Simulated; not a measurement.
# Sb_Al in AlN (F-43m): charge-transition levels and formation energies, part 2 of 2

Aim: at which Fermi levels does Sb_Al in AlN (F-43m) change its charge? The model is a cell of 54 host atoms with 1 Al taken out and 1 Sb put in.

Place-levels on r2SCAN runs: charge-transition levels and formation energies with image-charge correction and potential alignment at the atomic sites; PAW set soft_1.

So far: The structure; What was run first.

**3. Levels against the band edges, r2SCAN**

A charged cell interacts with its images and the background, and its potential has another zero than the host's. place-levels removes the first by a point-charge model, screened by the static dielectric constant since the ions have relaxed around the charge, and the second by comparing potentials at atoms far from the defect.

The host is a run of the defect-free crystal in the same cutoffs, grids and k-points, so that basis and sampling errors cancel in part in the differences. The host is run in a cell of 2 atoms on a matching mesh. Its band edges are searched through the zone by a band path, so the gap is smaller than, or equal to, that on the mesh. Chemical potentials are energies per atom of Al (fcc) and Sb (A7 rhombohedral), run with the same functional and cutoff.

Contents of levels.point.yaml:

```yaml
host:
  run: host.point.run
states: [qm1_M1.point.run, q0.point.run, qp1_M1.point.run, qp2.point.run]
geometry_from:
  qm1_M1.point.run: qm1_M1.relax.run
  q0.point.run: q0.relax.run
  qp1_M1.point.run: qp1_M1.relax.run
  qp2.point.run: qp2.relax.run
  host.point.run: host.relax.run
chemical_potentials:
  Al:
    energy: -540.418346
    dataset: <sha256 of the dataset>
  Sb:
    energy: -6499.197686
    dataset: <sha256 of the dataset>
epsilon: 4.64
static_epsilon: 8.51
vertical:
  - { from: qm1_M1.point.run, to: qm1_M1.point_neutral.run }
  - { from: qp1_M1.point.run, to: qp1_M1.point_neutral.run }
  - { from: qp2.point.run, to: qp2.point_neutral.run }
```

Command:

```
$ dft place-levels levels.point.yaml -- --threads 4 --pin off --max-ram 7536MiB
```

The log of the run:

```text
[... repeated set-up lines and file paths are left out, and long positions are rounded to six places ...]
(+2/+1) 2.649 eV above the valence edge, 1.269 eV under the conduction edge
(+1/0) 3.020 eV above the valence edge, 0.898 eV under the conduction edge
(0/-1) 4.353 eV above the valence edge, in the conduction band
formation energy of charge +2: +1.952 eV with the Fermi level at the valence edge
formation energy of charge +1: +4.601 eV with the Fermi level at the valence edge
formation energy of charge 0: +7.622 eV with the Fermi level at the valence edge
formation energy of charge -1: +11.974 eV with the Fermi level at the valence edge
vertical -1 to 0: no energy, since no alignment is typed
  the change from vertical[0].from (qm1_M1.point.run) to vertical[0].to (qm1_M1.point_neutral.run): by its potential at epsilon 4.64 it stands at 0.317 0.650 0.684, with an rms radius of about 2.3 Å (1.2 1.2 1.6 Å across the planes of the cell's vectors); [...]
vertical +1 to 0: no energy, since no alignment is typed
  the change from vertical[1].from (qp1_M1.point.run) to vertical[1].to (qp1_M1.point_neutral.run): by its spins about the atoms it stands at 0.334 0.751 0.666, with an rms radius of about 2.5 Å (1.6 1.0 1.6 Å across the planes of the cell's vectors); [...]
vertical +2 to 0: no energy, since no alignment is typed
  the change from vertical[2].from (qp2.point.run) to vertical[2].to (qp2.point_neutral.run): by its potential at epsilon 4.64 it stands at 0.353 0.686 0.688, with an rms radius of about 3.5 Å (2.0 2.0 2.0 Å across the planes of the cell's vectors); [...]
  edges by r2scan, gap 3.918 eV; the host is sampled to repeats of 18.54 Å
  the defect's cells are sampled to repeats of 18.54 Å, like sampling
  charge +2: -31038.0629 eV with its correction of +1.980 eV, at epsilon 8.51, aligned at sites: +0.3982 eV, mean over 19 atomic sites at or beyond 4.63 Å from the host's site at [0.3332, 0.6666, 0.6666] by the defect at [0.3333, 0.6667, 0.6667], with [...]
  charge +1: -31028.7128 eV with its correction of +0.722 eV, at epsilon 8.51, aligned at sites: +0.4261 eV, mean over 19 atomic sites at or beyond 4.63 Å from the host's site at [0.3332, 0.6666, 0.6666] by the defect at [0.3333, 0.6667, 0.6667], with [...]
  charge 0: +0.000 eV for its dipole among its images, +0.000 omitted
  charge -1: -31007.9385 eV with its correction of -0.211 eV, at epsilon 8.51, aligned at sites: +0.5068 eV, mean over 19 atomic sites at or beyond 4.63 Å from the host's site at [0.3332, 0.6666, 0.6666] by the defect at [0.3333, 0.6667, 0.6667], with [...]
  of states[3] (qp2.point.run): it parts from the run at its places by a charge that spreads by about 2 Å along one vector (1.3 Å or more is wide), by its potential at epsilon 4.64, taken for that of held ions (one typed too small widens it), where the cell [...]
  of states[2] (qp1_M1.point.run): it parts from the run at its places by a charge that spreads by about 1.6 Å along one vector (1.3 Å or more is wide), by the spins about the atoms, where the cell does not tell a trapped carrier from a band state. [...]
  of states[1] (q0.point.run): its alignment with the host at atomic sites is doubtful: the mean over the far sites moves by +0.0959 eV from their farther parts to their nearer, more than 0.05 eV. [...]
  of states[0] (qm1_M1.point.run): it parts from the run at its places by a charge that spreads by about 1.6 Å along one vector (1.3 Å or more is wide), by its potential at epsilon 4.64, taken for that of held ions (one typed too small widens it), where the [...]
  of vertical[0].from (qm1_M1.point.run): stability_check_not_made; [...]
  of vertical[1].from (qp1_M1.point.run): stability_check_not_made; [...]
  of vertical[2].from (qp2.point.run): it parts from the run at its places by a charge that spreads by about 2 Å along one vector (1.3 Å or more is wide), by its potential at epsilon 4.64, taken for that of held ions (one typed too small widens it), where the [...]
```

Run time: 0.45 s. Hardware: 4 threads of Arm Neoverse V1, shared host.

Levels between the charges placed, in eV above the valence top:

```
        gap (eV)  (+2/+1)  (+1/0)  (0/−1)
r2SCAN      3.92     2.65    3.02    4.35
```

Corrections by state:

```
charge  moment (μB)  image terms and alignment (eV)  band filling (eV)  ε used  over the lowest of its charge, as the program ranks them, band filling apart (eV)
    +2          0.0                           1.980                  -    8.51                                                                              0.000
    +1          1.0                           0.722                  -    8.51                                                                              0.000
     0          0.0                           0.000                  -       -                                                                              0.000
    −1          1.0                          -0.211                  -    8.51                                                                              0.000
```

The charged structures listed were also run neutral, and place-levels reads from each pair, by the potential or the spins, how wide the charge is by which they differ; that can be the carrier of either run.

```
charge  rms radius (Å)  spread where it is widest against the cell (Å)  wide from (Å)  reading
    +2             3.5                                            2.03           1.31     wide
    +1             2.5                                            1.64           1.31     wide
    −1             2.3                                            1.58           1.31     wide
```

The neutral runs of these pairs need not share the spin of the lowest neutral state, and very wide values only mean spread over the cell.

From the program's caveats on the states, each cut to its opening words:

- charge +2: it parts from the run at its places by a charge that spreads by about 2 Å along one vector (1.3 Å or more is wide), by its potential at epsilon 4.64, taken for [...]
- charge +2: its alignment with the host at atomic sites is doubtful: the mean over the far sites moves by -0.1136 eV from their farther parts to their nearer, more than [...]
- charge +1 (1 μB): it parts from the run at its places by a charge that spreads by about 1.6 Å along one vector (1.3 Å or more is wide), by the spins about the atoms, where the [...]
- charge +1 (1 μB), −1 (1 μB): flagged: stability check not made
- charge 0: its alignment with the host at atomic sites is doubtful: the mean over the far sites moves by +0.0959 eV from their farther parts to their nearer, more than [...]
- charge −1 (1 μB): it parts from the run at its places by a charge that spreads by about 1.6 Å along one vector (1.3 Å or more is wide), by its potential at epsilon 4.64, taken [...]
- charge −1 (1 μB): its alignment with the host at atomic sites is doubtful: the mean over the far sites moves by +0.2256 eV from their farther parts to their nearer, more than [...]

The host's formation energy from the elements is -1.603 eV per atom; it sets how far the chemical potentials can move.

Limit set by the element alone; other compounds of these elements are not counted. Chemical potentials from the elements' reference states: Al 0.00 eV, N -3.21 eV, Sb 0.00 eV. Formation energies (Al-rich), with the Fermi level at the valence top and at the conduction bottom (gap 3.92 eV):

```
charge  at valence top (eV)  at conduction bottom (eV)  correction included (eV)
    +2                 1.95                       9.79                      1.98
    +1                 4.60                       8.52                      0.72
     0                 7.62                       7.62                      0.00
    −1                11.97                       8.06                     -0.21
```

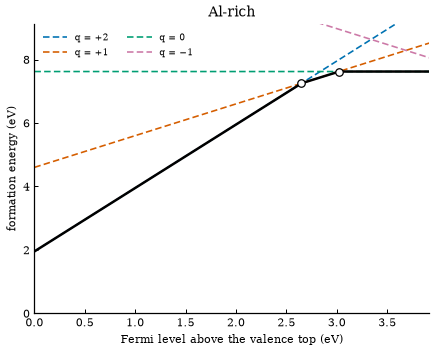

Formation energy against Fermi level; the thick line follows the lowest charge state and circles mark the transition levels.

Limit set by the element alone; other compounds of these elements are not counted. Chemical potentials from the elements' reference states: N 0.00 eV, Al -3.21 eV, Sb 0.00 eV. Formation energies (N-rich), with the Fermi level at the valence top and at the conduction bottom (gap 3.92 eV):

```
charge  at valence top (eV)  at conduction bottom (eV)  correction included (eV)
    +2                -1.25                       6.58                      1.98
    +1                 1.40                       5.31                      0.72
     0                 4.42                       4.42                      0.00
    −1                 8.77                       4.85                     -0.21
```

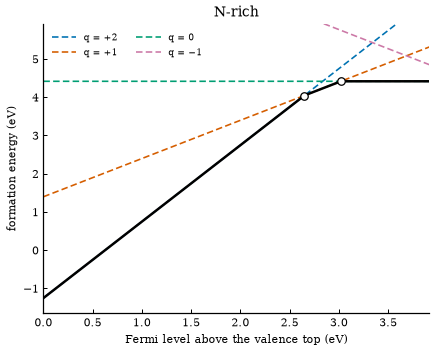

Formation energy against Fermi level; the thick line follows the lowest charge state and circles mark the transition levels.

Charge transition levels, in eV, zero at the valence-band top of the host:

```
       conduction bottom  valence top
Sb_Al               3.92         0.00
```

```
         level  energy (eV)
Sb_Al  (+2/+1)         2.65
Sb_Al   (+1/0)         3.02
Sb_Al   (0/−1)         4.35
```

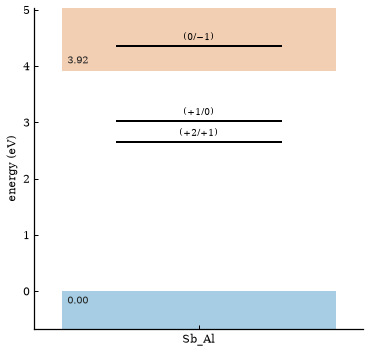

Charge transition levels. Shaded: valence and conduction bands.

**4. Effect of the sampling**

The relaxations' own energies give the levels at their sampling, for comparison.

Contents of levels.relax_mesh.yaml:

```yaml
host:
  run: host.relax.run
states: [qm1_M1.relax.run, q0.relax.run, qp1_M1.relax.run, qp2.relax.run]
chemical_potentials:
  Al:
    energy: -540.418346
    dataset: <sha256 of the dataset>
  Sb:
    energy: -6499.197686
    dataset: <sha256 of the dataset>
```

Command:

```
$ dft place-levels levels.relax_mesh.yaml -- --threads 4 --pin off --max-ram 7536MiB
```

The log of the run:

```text
(+2/+1) 2.517 eV above the valence edge, 1.353 eV under the conduction edge
(+1/0) 2.834 eV above the valence edge, 1.036 eV under the conduction edge
(0/-1) 4.303 eV above the valence edge, in the conduction band
formation energy of charge +2: +2.161 eV with the Fermi level at the valence edge
formation energy of charge +1: +4.678 eV with the Fermi level at the valence edge
formation energy of charge 0: +7.512 eV with the Fermi level at the valence edge
formation energy of charge -1: +11.815 eV with the Fermi level at the valence edge
  edges by r2scan, gap 3.870 eV; the host is sampled to repeats of 9.27 Å
[... the lines on each state left out ...]
```

Wall time 0.14 s (4 threads).

Levels between neighbouring charges, in eV above the valence top:

```
                        gap (eV)  (+2/+1)  (+1/0)  (0/−1)
one point at (¼, ¼, ¼)      3.87     2.52    2.83    4.30
  a 2×2×2 shifted mesh      3.92     2.65    3.02    4.35
```

Going from one point at (¼, ¼, ¼) to a 2×2×2 shifted mesh moves the levels that carry no band-filling term by up to 0.19 eV and formation energies against the elements by up to 0.21 eV.

**5. Results**

```json
{"gap of the host": "3.92 eV (r2SCAN)", "level (plus 2/plus 1)": "2.65 eV above the valence top", "level (plus 1/0)": "3.02 eV above the valence top", "level (0/minus 1)": "4.35 eV above the valence top, past the conduction bottom", "lowest of the charges placed, just above the valence top (0.02 eV)": "+2", "lowest of the charges placed, just below the conduction bottom (0.02 eV)": "0", "lowest formation energy at mid-gap of the charges run, Al-rich": "5.87 eV", "lowest formation energy at mid-gap of the charges run, N-rich": "2.66 eV"}
```

In words: Of the charges placed (−1, 0, +1 and +2), the lowest changes at 2.65 eV (+2/+1) and 3.02 eV (+1/0) above the valence top, in a gap of 3.92 eV. Charges above +2 were not placed, so these runs say nothing of levels that involve them. States placed: +2 at 0 μB; +1 at 1 μB; 0 at 0 μB; −1 at 1 μB. Other spin states or structures, where not listed, weren't placed. Corrections reach 2.0 eV, so the cell is small for these charges and their levels are rough. Sb is taken at its element; compounds, which aren't counted here, bound the chemical potentials and would shift these formation energies. Going from one point at (¼, ¼, ¼) to a 2×2×2 shifted mesh moves the levels that carry no band-filling term by up to 0.19 eV and formation energies against the elements by up to 0.21 eV. The program doubts the alignment of potentials for at least one state, a sign that the cell is small. What this leaves open: r2SCAN makes the gap too small and tends to spread out bound carriers; where a gas molecule sets a chemical potential or the host's formation energy, its binding is uncorrected; spin–orbit coupling, which can matter with heavy atoms, is left out; force components of up to 0.23 eV/Å remain in a run at the final settings.

[Logs are printed without paths, hosts, clocks, repeated set-up lines and the standing remarks that a program may print on its own settings, such as how far it seeks lower states.]

[Hosts, paths, dates, database ids (printed as entryN), source tags and the programs' standing remarks are cut or masked in the printed files.]

[Where a table of states has a column of steps, it counts the stored structures, which are thinned; the runs took as many ionic steps or more.]

[A defect's name tells the site on which it was built; relaxed atoms can leave that site.]

[For some hosts the program warned that the k-mesh of the response run may be too coarse for force constants and the static dielectric constant; such warnings are not shown here.]
